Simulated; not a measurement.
# Relaxation around an F vacancy in RaF₂

An F vacancy in RaF₂, a crystal with space group Fm3̄m: charge state +1, in a supercell of 47 atoms. The atoms were relaxed with PBEsol.

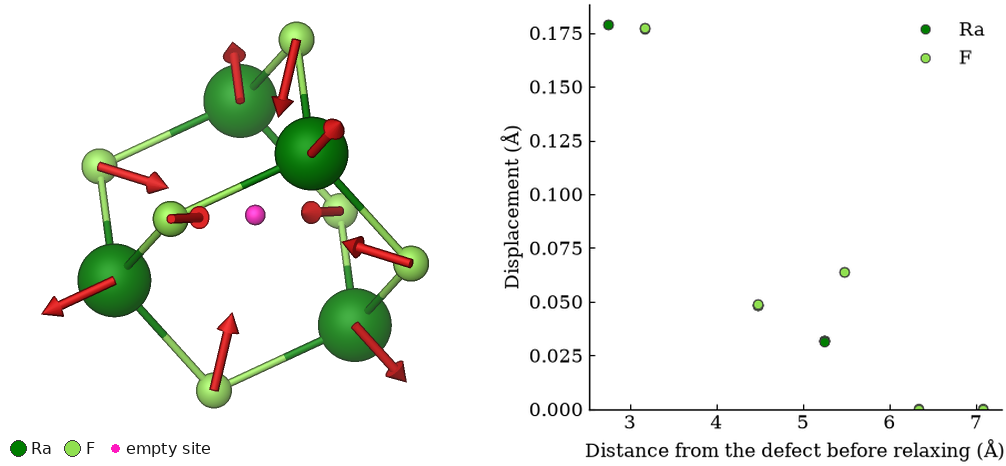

Left: the surroundings of the defect before relaxing, with arrows 8 times as long as the displacements. Right: how far each atom moves.

The nearest neighbours of the empty site are four Ra. Their distance from it grows from 2.74 to 2.92 Å on average. Six F from farther out come as near as that, 2.99 Å away. The largest displacement is 0.18 Å; beyond 5.5 Å, half the shortest distance between a defect and its periodic image, no atom moves by more than 0.01 Å.

Measured cost: 47 s on 4 threads of Arm Neoverse V1, shared host (relaxation of atoms, PBEsol, Ra16F31, 47 atoms, charge +1, k-mesh 1×1×1, cutoff 420 eV).
